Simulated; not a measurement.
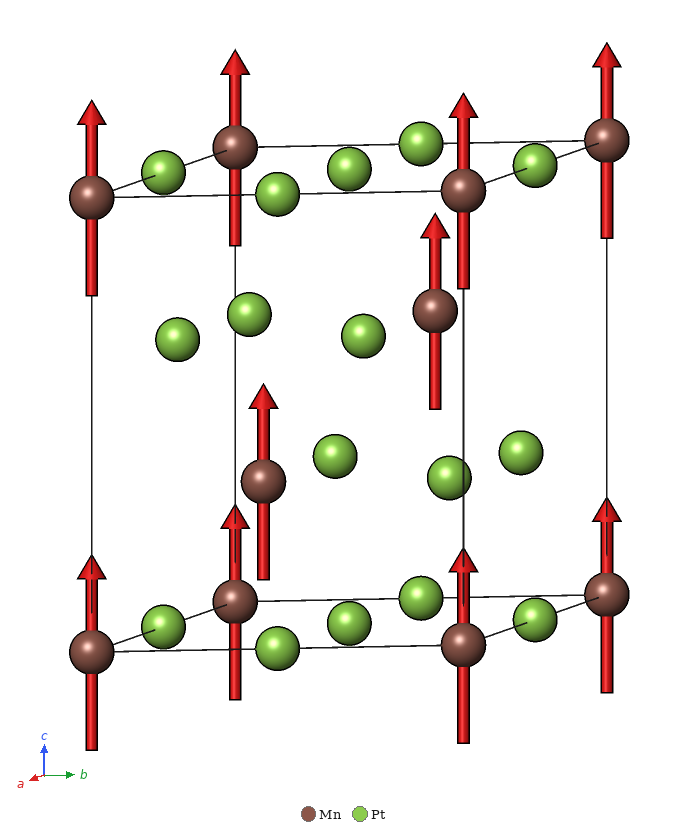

The crystal in a spheres-only representation, seen slightly off an axis. The simulation cell is outlined; an atom on or near a face, edge or corner is repeated at each equivalent position. Arrows are the site magnetic moments above 0.25 μB; longer means larger, and red and blue are up and down (without spin-orbit coupling the axis itself is arbitrary).

This is the state reached for MnPt$_{3}$. Level of theory and settings: DFT PBE, scalar-relativistic, plane waves, PAW, E_cut = 420 eV, a 6×6×6 mesh of k-points, Gaussian smearing of 0.1 eV, collinear spins.

> Read the magnetic state from the picture.

Ferromagnetic (within this cell). Site moments: 3 Mn +3.8 μB. The net spin moment of the whole cell is 12.6 μB, including what lies between the atoms and on sites without an arrow.

The model was built from a structure as deposited in the Crystallography Open Database. Earlier steps of the study may have refined or changed the cell and positions. It was run through an electronic-structure code as a DFT input.

Timing: a run of the PBE single point behind this (12 atoms in its input) took 1.7 min of wall time on 4 threads of AMD EPYC (Zen 3), with a peak memory of 1.6 GiB. The host was shared with other jobs. The program was a development build.
